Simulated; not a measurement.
# Optical spectrum of CdH2S2 (model structure), level by level

Settings are changed, step by step, from a base run on CdH2S2 (model structure). The structure is a model built here, which may or may not match a known phase.

Main program and level: unnamed code; DFT, PBE, plane-wave PAW, default files, scalar-relativistic, independent-particle optical response without local fields.

## Step 1: The structure

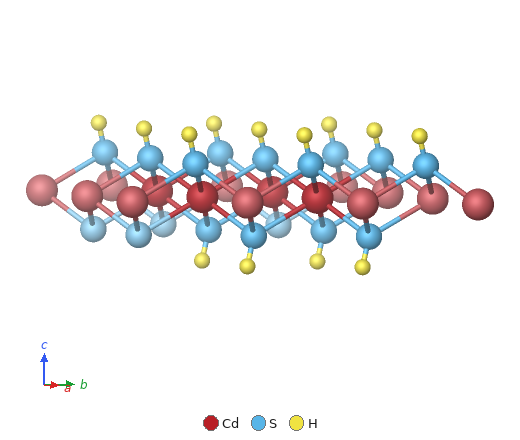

The starting structure, seen from the side, with the c axis up (cadmium red, sulfur blue, hydrogen yellow). 2×2×1 cells are drawn. Some periodic images of atoms are drawn too.

The cell holds 5 atoms: 1 Cd, 2 S and 2 H. Cell: a = 4.330 Å, b = 4.330 Å, c = 33.753 Å, α = 90.0°, β = 90.0°, γ = 59.1°. All O replaced by S in a single layer of CdH2O2. Vacuum lies along c. The height across the vacuum is the one that the program set for its solve, not the one typed.

## Step 2: Relaxation

Spectra hang on bond lengths, so the cell is first brought to its minimum.

This step: DFT, PBE, plane-wave PAW, default files, scalar-relativistic, relaxation.

File input.yaml:

```yaml
crystal:
  lattice:
    - [4.33039271, 0.0, 0.0]
    - [2.22193568, 3.71689425, 0.0]
    - [0.0, 0.0, 20.12061827]
  atoms:
    - { symbol: Cd, position: [0.31739198, 0.32824498, 0.5] }
    - { symbol: S, position: [0.0, 0.0, 0.56778171] }
    - { symbol: S, position: [0.64563695, 0.64563695, 0.43221829] }
    - { symbol: H, position: [0.09091684, 0.91059284, 0.62366516] }
    - { symbol: H, position: [0.73504411, 0.55472011, 0.37633484] }
  periodic: [true, true, false]
kpoints:
  mp_grid: { grid: [7, 7, 1] }
scf:
  occupations: { method: fermi_dirac, width: 0.05 }
hamiltonian:
  xc: pbe
  pseudopotentials: { kind: paw }
output:
  forces: true
  stress: true
relax:
  f_tol: 0.02
  max_steps: 50
  cell: {}
```

On the command line:

```bash
> dft run input.yaml --threads 4 --pin off --max-ram 8192MiB --backend cpu --events-out ev --progress --plain --runs-dir out
```

Numbers of over 12 decimals in the logs are rounded to 6 here.

The program printed:

```text
[...]
cell:  # Å, volume = 519.3044 Å³
    - [4.172504, -0.105502, 0]
    - [2.050367, 3.635507, 0]
    - [0, 0, 33.752878]
  atoms:
    - { symbol: Cd, position: [0.354637, 0.291000, 0.298058] }
    - { symbol: S, position: [0.023770, -0.043684, 0.335249] }
    - { symbol: S, position: [0.689321, 0.621867, 0.260867] }
    - { symbol: H, position: [0.041452, 0.965827, 0.375242] }
    - { symbol: H, position: [0.679810, 0.604185, 0.220874] }
[key lines of the parts left out:]
SCF converged after 6 iterations
Free energy (F): -10091.614400 eV
Fermi energy:    -3.616578 eV
P = ½ c Tr σ = 0.0061 N/m
```

It took 16 s on 4 threads of AMD EPYC 9R45, shared host; peak memory 0.87 GiB; 58 s of CPU time.

With the open boundary the program solves in a cell lengthened to 33.8 Å along the normal; volumes below are of that cell.

Relaxation path:

```tsv
step	energy less that of the first step (eV)	largest force component (eV/Å)	volume (Å³)
1	0.0000	6.5647	543.27
2	-0.8908	1.8805	535.11
3	-0.8562	1.4708	529.49
4	-0.9948	0.7754	529.54
5	-1.0346	0.2394	524.23
6	-1.0436	0.1421	522.20
7	-1.0533	0.0861	519.91
8	-1.0556	0.2740	516.59
9	-1.0600	0.0088	519.30
10*	-1.0585	0.0090	519.30
```

Relaxation steps marked * repeat the geometry before them on a plane-wave basis chosen anew for their cell, so energy and pressure can jump there. Relaxation step 3 was tried and not accepted.

The run keeps the 2 symmetry operations that it works with, so distortions that break them were not tested.

```tsv
cell as run	before	after	change
a (Å)	4.330	4.174	-3.6 %
b (Å)	4.330	4.174	-3.6 %
γ (°)	59.13	62.03	+4.9 %
```

The atoms that moved most (Å, along periodic axes as changes of fractional coordinates times the final cell, across vacuum about the mean position):

```tsv
atom	dx	dy	dz	length
H5	-0.129	0.186	-0.117	0.255
H4	-0.093	0.206	0.117	0.255
S3	0.134	-0.091	0.109	0.195
S2	0.010	-0.161	-0.109	0.195
Cd1	0.079	-0.139	0.000	0.160
```

Final coordinates:

```xyz
5
Lattice="4.1725 -0.1055 0.0000 2.0504 3.6355 0.0000 0.0000 0.0000 33.7529" Properties=species:S:1:pos:R:3
Cd    2.0764    1.0205   10.0603
S     0.0096   -0.1613   11.3156
S     4.1513    2.1881    8.8050
H     2.1533    3.5069   12.6655
H     4.0753    2.1248    7.4551
```

The relaxation ends with a largest force component of 0.0090 eV/Å.

## Step 3: Spectrum

With the density converged, the vertical transitions are summed over the zone.

This step: DFT, PBE, plane-wave PAW, default files, scalar-relativistic, independent-particle optical response without local fields.

File input.yaml:

```yaml
crystal:
  lattice:
    - [4.1725035317, -0.1055021057, 0.0]
    - [2.0503669983, 3.6355070607, 0.0]
    - [0.0, 0.0, 20.21]
  atoms:
    - { symbol: Cd, position: [0.3546367692, 0.2910001828, 0.5] }
    - { symbol: S, position: [0.0237698573, -0.0436843602, 0.562113188] }
    - { symbol: S, position: [0.6893213122, 0.6218670947, 0.437886812] }
    - { symbol: H, position: [0.04145209, 0.9658271006, 0.6289058883] }
    - { symbol: H, position: [0.6798098514, 0.604184862, 0.3710941117] }
kpoints:
  mp_grid: { grid: [7, 7, 1] }
scf:
  occupations: { method: fixed }
hamiltonian:
  xc: pbe
  pseudopotentials: { kind: paw }
output:
  optics:
    e_range: [0, 12]
    de: 0.05
    sigma: 0.1
    nscf_kmesh: { grid: [10, 10, 1] }
    bands: { spectra_wanted_up_to: 12 }
```

The program printed:

```text
[...]
Crystal: 5 atoms, lattice volume = 310.941 Å³
Basis set: ecut = 420 eV, 6011 PW (Γ)
Bands: 22, of which v1, the nominal top of the filled ones, is band 17 counted from 1 (16 counted from 0)
[...]
k-points: 16 of 49 (time reversal used)
[...]
SCF 1 converged in 10 iterations: F = -10091.614498 eV  dr2 = 1.55e-12
[...]
SCF converged after 10 iterations
Free energy (F): -10091.614498 eV
[...]
Fermi energy:    -2.240411 eV
[...]
(head of the table of spectra)
# eps_inf(xx yy zz) = 2.204121 2.199059 1.996174
# eps_inf_bands = all
# eps_inf_summed_bands(xx yy zz) = 2.166227 2.161049 1.962256
# eps_inf_completed(xx yy zz) = 2.204121 2.199059 1.996174
# k_sum = mesh_cells
# eps2_relative_error = 0.0015
# eps_inf_relative_error = 0.0041
# f_sum_n_eff(xx yy zz) = 15.200966 15.182390 15.983834 of n_electrons = 34.000000
# f_sum_n_eff_momentum_only(xx yy zz) = 16.476183 16.449357 17.623656
# n_bands = 59
# n_bands_set_by = photon_energy
# valid_up_to_ev = 16.647241
# evaluated_top_ev = 119.700000
# all_electron_strengths = true
# band_completion = completed
# lanczos_steps = 8
# wanted_up_to_ev = 12.000000
# change_inside_cells = 0.0003 (estimated)
```

Run time: 15 s. Hardware: 4 threads; peak memory 1.3 GiB; 56 s of CPU time.

Read-outs, printed or worked out from the files:

```
static polarisability along x                         : 1.937 Å
onset (0.5 % absorbance, or the direct gap if higher) : 2.684 eV
strongest absorbance peak                             : 5.229 eV
peak absorbance                                       : 16.64 %
least direct gap on the mesh                          : 2.545 eV
bands summed                                          : 59
spectra valid up to                                   : 16.65 eV
program's estimate of the k-sum error in Im epsilon   : 0.15 %
electrons in the f-sum                                : 15.20
```

The absorbance of the free sheet has structure finer than the step of the table below, so its rows give means over 0.5 eV, whole bins alone (the curve runs from 0 to 12 eV). Peaks (eV: height): E ∥ x 5.25: 16.5, 6.85: 10.5, 11.80: 7.98; E ∥ y 5.25: 16.3, 6.85: 10.6, 11.55: 8.13.

Table of absorbance of the free sheet by photon energy; means over each step:

```tsv
photon energy (eV)	E ∥ x (%)	E ∥ y (%)
2.0	0	0
2.5	0.169	0.227
3.0	2.11	2.12
3.5	2.37	2.38
4.0	3.94	3.64
4.5	7.55	7.55
5.0	10.4	10.5
5.5	10.5	10.1
6.0	5.86	5.67
6.5	8.13	8.56
7.0	9.35	9.56
7.5	7.78	8.06
8.0	8.45	8.12
8.5	8.19	8.03
9.0	8.13	7.91
9.5	6.83	6.79
10.0	6.35	6.33
10.5	5.38	5.56
11.0	4.87	4.97
11.5	6.93	7.15
```

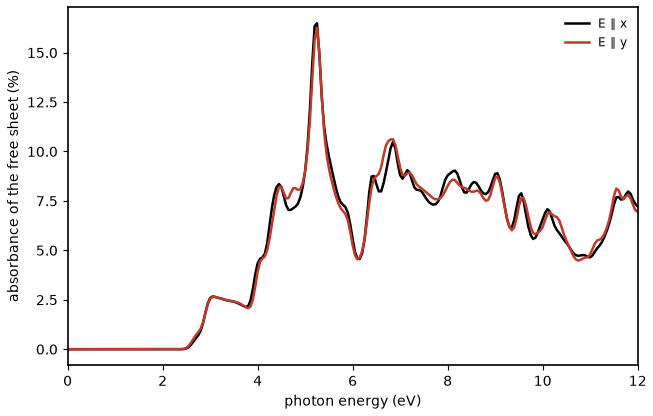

Absorbance of the free sheet against photon energy.

## Step 4: Coarser mesh, 6×6×1

The spectrum is a sum over the zone, so the mesh is the first thing to converge.

Edit input.yaml of step 3 so:

```diff
@@ -23,3 +23,3 @@
     sigma: 0.1
-    nscf_kmesh: { grid: [10, 10, 1] }
+    nscf_kmesh: { grid: [6, 6, 1] }
     bands: { spectra_wanted_up_to: 12 }
```

The program printed:

```text
[...]
Crystal: 5 atoms, lattice volume = 310.941 Å³
Basis set: ecut = 420 eV, 6011 PW (Γ)
Bands: 22, of which v1, the nominal top of the filled ones, is band 17 counted from 1 (16 counted from 0)
[...]
k-points: 16 of 49 (time reversal used)
[...]
SCF 1 converged in 10 iterations: F = -10091.614498 eV  dr2 = 1.55e-12
[...]
SCF converged after 10 iterations
Free energy (F): -10091.614498 eV
[...]
Fermi energy:    -2.240411 eV
[...]
(head of the table of spectra)
# eps_inf(xx yy zz) = 2.204167 2.199068 1.996146
# eps_inf_bands = all
# eps_inf_summed_bands(xx yy zz) = 2.166315 2.161151 1.962316
# eps_inf_completed(xx yy zz) = 2.204167 2.199068 1.996146
# k_sum = mesh_cells
# eps2_relative_error = 0.0011
# eps_inf_relative_error = 0.0042
# f_sum_n_eff(xx yy zz) = 15.204677 15.186464 15.985609 of n_electrons = 34.000000
# f_sum_n_eff_momentum_only(xx yy zz) = 16.474504 16.446451 17.624732
# n_bands = 59
# n_bands_set_by = photon_energy
# valid_up_to_ev = 16.615555
# evaluated_top_ev = 119.750000
# all_electron_strengths = true
# band_completion = completed
# lanczos_steps = 8
# wanted_up_to_ev = 12.000000
# change_inside_cells = 0.0005 (estimated)
```

Wall time 8 s (4 threads); peak memory 1.2 GiB; 30 s of CPU time.

Read-outs, printed or worked out from the files:

```
spectra valid up to                                 : 16.62 eV
program's estimate of the k-sum error in Im epsilon : 0.11 %
```

The absorbance of the free sheet, E ∥ x has structure finer than the step of the table below, so its rows give means over 0.5 eV, whole bins alone (the curve runs from 0 to 12 eV). Peaks (eV: height): base run 5.25: 16.5, 6.85: 10.5, 11.80: 7.98; coarser mesh, 6×6×1 5.25: 16.5, 6.85: 10.5, 11.80: 7.99.

The runs together, line E ∥ x. The absorbance of the free sheet, E ∥ x by photon energy; means over each step:

```tsv
photon energy (eV)	base run (%)	coarser mesh, 6×6×1 (%)
2.0	0	0
2.5	0.169	0.169
3.0	2.11	2.11
3.5	2.37	2.37
4.0	3.94	3.94
4.5	7.55	7.55
5.0	10.4	10.5
5.5	10.5	10.5
6.0	5.86	5.86
6.5	8.13	8.13
7.0	9.35	9.35
7.5	7.78	7.77
8.0	8.45	8.45
8.5	8.19	8.19
9.0	8.13	8.13
9.5	6.83	6.84
10.0	6.35	6.35
10.5	5.38	5.38
11.0	4.87	4.86
11.5	6.93	6.93
```

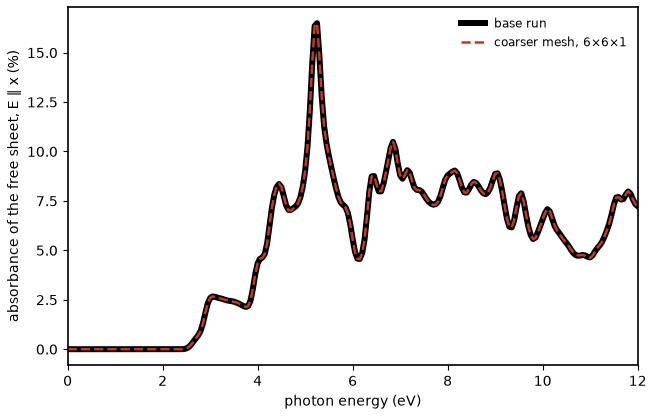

Absorbance of the free sheet, E ∥ x, plotted against photon energy.

The static polarisability stays at 1.94 Å, the least direct gap stays at 2.55 eV, the onset stays at 2.68 eV and the strongest peak stays at 5.23 eV, in 55 % of the base run's time.

## Step 5: Functional LDA

Another local or semilocal functional on the same cell shows how much of the result is the choice of functional.

This step: DFT, LDA, plane-wave PAW, default files, scalar-relativistic, independent-particle optical response without local fields.

Edit input.yaml of step 4 so:

```diff
@@ -16,3 +16,3 @@
 hamiltonian:
-  xc: pbe
+  xc: lda
   pseudopotentials: { kind: paw }
@@ -23,3 +23,3 @@
     sigma: 0.1
-    nscf_kmesh: { grid: [6, 6, 1] }
+    nscf_kmesh: { grid: [10, 10, 1] }
     bands: { spectra_wanted_up_to: 12 }
```

The program printed:

```text
[...]
Crystal: 5 atoms, lattice volume = 310.941 Å³
Basis set: ecut = 420 eV, 6011 PW (Γ)
Bands: 22, of which v1, the nominal top of the filled ones, is band 17 counted from 1 (16 counted from 0)
[...]
k-points: 16 of 49 (time reversal used)
[...]
SCF 1 converged in 10 iterations: F = -9889.097615 eV  dr2 = 8.41e-13
[...]
SCF converged after 10 iterations
Free energy (F): -9889.097615 eV
[...]
Fermi energy:    -2.389588 eV
[...]
(head of the table of spectra)
# eps_inf(xx yy zz) = 2.317812 2.312825 2.040843
# eps_inf_bands = all
# eps_inf_summed_bands(xx yy zz) = 2.280025 2.274912 2.006860
# eps_inf_completed(xx yy zz) = 2.317812 2.312825 2.040843
# k_sum = mesh_cells
# eps2_relative_error = 0.0004
# eps_inf_relative_error = 0.0041
# f_sum_n_eff(xx yy zz) = 15.279760 15.261128 16.027012 of n_electrons = 34.000000
# f_sum_n_eff_momentum_only(xx yy zz) = 16.609789 16.582297 17.729749
# n_bands = 59
# n_bands_set_by = photon_energy
# valid_up_to_ev = 16.576014
# evaluated_top_ev = 119.500000
# all_electron_strengths = true
# band_completion = completed
# lanczos_steps = 8
# wanted_up_to_ev = 12.000000
# change_inside_cells = 0.0003 (estimated)
```

The job ended after 15 s (4 threads; peak memory 1.3 GiB; 56 s of CPU time).

Numbers from this step:

| Quantity | Value |
| --- | --- |
| static polarisability along x | 2.119 Å |
| onset (0.5 % absorbance, or the direct gap if higher) | 2.476 eV |
| strongest absorbance peak | 5.036 eV |
| peak absorbance | 16.70 % |
| least direct gap on the mesh | 2.328 eV |
| spectra valid up to | 16.58 eV |
| program's estimate of the k-sum error in Im epsilon | 0.04 % |
| electrons in the f-sum | 15.28 |

The absorbance of the free sheet, E ∥ x has structure finer than the step of the table below, so its rows give means over 0.5 eV, whole bins alone (the curve runs from 0 to 12 eV). Peaks (eV: height): base run 5.25: 16.5, 6.85: 10.5, 11.80: 7.98; functional LDA 5.05: 16.6, 7.00: 9.87, 11.55: 7.80.

The runs together, line E ∥ x. The absorbance of the free sheet, E ∥ x by photon energy; means over each step:

```tsv
photon energy (eV)	base run (%)	functional LDA (%)
2.0	0	0.00111
2.5	0.169	0.771
3.0	2.11	2.65
3.5	2.37	2.69
4.0	3.94	5.63
4.5	7.55	8.72
5.0	10.4	12.7
5.5	10.5	8.06
6.0	5.86	5.81
6.5	8.13	8.73
7.0	9.35	8.83
7.5	7.78	7.76
8.0	8.45	8.59
8.5	8.19	8.51
9.0	8.13	7.36
9.5	6.83	6.63
10.0	6.35	6.39
10.5	5.38	5.03
11.0	4.87	4.89
11.5	6.93	7.19
```

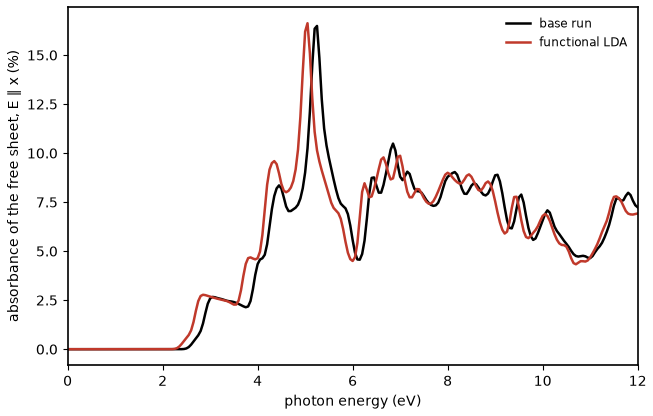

Absorbance of the free sheet, E ∥ x against photon energy.

The static polarisability goes from 1.94 to 2.12 Å, the least direct gap goes from 2.55 to 2.33 eV, the onset goes from 2.68 to 2.48 eV and the strongest peak goes from 5.23 to 5.04 eV, at about the same cost.

## Step 6: A changed input

In this try the input is made faulty on purpose, to show what that does.

This step: DFT, PBE, plane-wave PAW, default files, scalar-relativistic, independent-particle optical response without local fields.

Edit input.yaml of step 5 so:

```diff
@@ -15,4 +15,5 @@
   occupations: { method: fixed }
+  max_iter: 60
 hamiltonian:
-  xc: lda
+  xc: pbe
   pseudopotentials: { kind: paw }
@@ -25 +26,3 @@
     bands: { spectra_wanted_up_to: 12 }
+basis:
+  ecutwfc: 90
```

The program printed:

```text
Warning: basis.ecutwfc = 90 eV is below the records' recommended 420 eV, and the density's cutoff is lower with it unless basis.ecutrho_ratio is high enough to keep the records' density cutoff: compare with a run at a higher cutoff
Warning: basis.ecutrho_ratio 4 (ecutrho = 360 eV, dense FFT grid 15×15×64): the grid does not resolve the core-correction charge of S (measure 2.91 e/Å^2.5), Cd (0.90); warned from 0.08. The energy and each atom's force then go with where the atoms sit on the grid: [figures from the program's tests cut] If this deck is also warned that a cutoff or its ratio is below what is recommended, mend that before anything belo [...]
[...]
Crystal: 5 atoms, lattice volume = 310.941 Å³
Basis set: ecut = 90 eV, 621 PW (Γ)
Bands: 22, of which v1, the nominal top of the filled ones, is band 17 counted from 1 (16 counted from 0)
Symmetry: 2 space group operations
[...]
k-points: 16 of 49 (time reversal used)
[...]
SCF iter   1: F=—  HF=-9847.360685 eV  |F-HF|=—  |Δ(HF+E_count)|=         —  Δρ=4.36e-1  dr2=8.18e2  ethr=1.77e-3  ⟨swp⟩=4.8  Hψ=1557  notcnv=0  defer=39
[...]
SCF iter  13: F=-9565.594340 eV  HF=-9565.594340 eV  |F-HF|=3.64e-12  |Δ(HF+E_count)|=  9.82e-11  Δρ=9.93e-9  dr2=5.83e-13  ethr=1.00e-12  ⟨swp⟩=11.9  Hψ=1756  notcnv=0
SCF 1 converged in 13 iterations: F = -9565.594340 eV  dr2 = 5.83e-13
[...]
NSCF: frozen V_eff on 31 k-points
[...]
output.optics treated this state as an insulator: at every k-point that it summed the same number of bands is full, by the fillings or by a gap over which no carriers count (output.optics.smearing_carriers). But over those k-points and any high-symmetry points off the mesh that the run solved, at its own density, the highest filled band and the lowest empty one do not stand apart: band 16 reaches -3.3057 eV at k = (0.0000, -0.5000, 0.0000) and band 17 falls to -3.5422 eV at k = (0.0000, 0.0000, 0.0000) (bands counted from 0, k in fractional coordinates): by these levels they overlap by 0.237 eV. [rest of the remark cut]
output.optics: what the bands over the 57 summed would add to eps1, eps2 and the energy-loss function is held between a lower and an upper bound (3 Lanczos steps). eps1, eps2 and their loss function (loss_summed_bands) are given on every row as the summed bands alone make them. Along an axis, on a row where the two bounds hold the loss function to about 1 % of the greater of itself and 0.5 % of |1/eps|, its cell (loss_completed) is given, with the completed eps1 and eps2 that it is formed of (a cell that is left empty reads nan in the table and null in the record). The two bounds hold it so along every axis on all 241 rows up to 12.000 eV. [rest of the remark cut]
SCF converged after 13 iterations
Free energy (F): -9565.594340 eV
[...]
Internal energy: -9565.594340 eV  (E = F + TS)
E sigma→0 (E₀):  -9565.594340 eV
Fermi energy:    -3.370019 eV
[...]
--- Band table (eV; the first three rows and the last of 16) ---
  k-point 0: bands = [... 13 lower, -5.2221, -4.5529, -4.4268, -3.6829, -3.5422, 0.0398, 1.2982, 1.3299, ... 1 higher]
  k-point 1: bands = [... 13 lower, -6.3133, -4.7045, -4.1314, -3.5955, -3.2094, 0.6693, 1.2058, 1.4781, ... 1 higher]
  k-point 2: bands = [... 13 lower, -7.1755, -5.1438, -5.0432, -3.4457, -2.5430, 1.0183, 1.7401, 2.1629, ... 1 higher]
  k-point 15: bands = [... 13 lower, -7.7409, -5.8742, -5.3110, -3.8887, -2.2963, 1.6097, 2.1753, 3.1951, ... 1 higher]
```

Run time: 5.4 s. Hardware: 4 threads; peak memory 0.74 GiB; 20 s of CPU time.

The run finished. A setting was moved off its sound value on purpose, so it serves as a test and not as the result.

The fault put into the input: a cutoff far too low (basis = {"ecutwfc": 90}).

The cure is to go back to the base run's input.

The static polarisability goes from 1.94 to 60.3 Å, the least direct gap goes from 2.55 to 0.112 eV, the onset goes from 2.68 to 0.112 eV and the strongest peak, at 5.23 eV before, now lies at 4.58 eV, in 37 % of the base run's time.

The absorbance of the free sheet, E ∥ x has structure finer than the step of the table below, so its rows give means over 1 eV, whole bins alone (the curve runs from 0 to 12 eV). Peaks (eV: height): sound run 5.2: 16.5, 6.8: 10.5, 11.8: 7.98; this run 0.8: 3.37, 3.1: 8.83, 4.6: 9.36, 6.3: 6.99, 7.3: 7.07, 8.9: 6.31, 11.8: 6.18.

The runs together, line E ∥ x. Table of absorbance of the free sheet, E ∥ x by photon energy; means over each step:

```tsv
photon energy (eV)	sound run (%)	this run (%)
1	0	2.53
2	0.00158	2.52
3	1.76	5.06
4	4.47	2.65
5	10.2	5.29
6	7.00	4.48
7	8.81	5.20
8	8.12	5.02
9	7.79	5.77
10	6.38	4.99
11	5.24	4.11
```

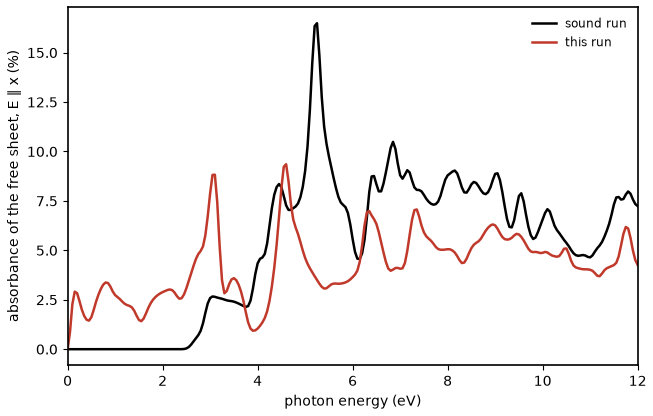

Absorbance of the free sheet, E ∥ x, plotted against photon energy.

[end of part 1 of 2]

[Logs are printed without paths, hosts, clocks, repeated set-up lines and the standing remarks that a program may print on its own settings, such as how far it seeks lower states.]

[Hosts, paths, dates, database ids (printed as entryN), source tags and the programs' standing remarks are cut or masked in the printed files.]
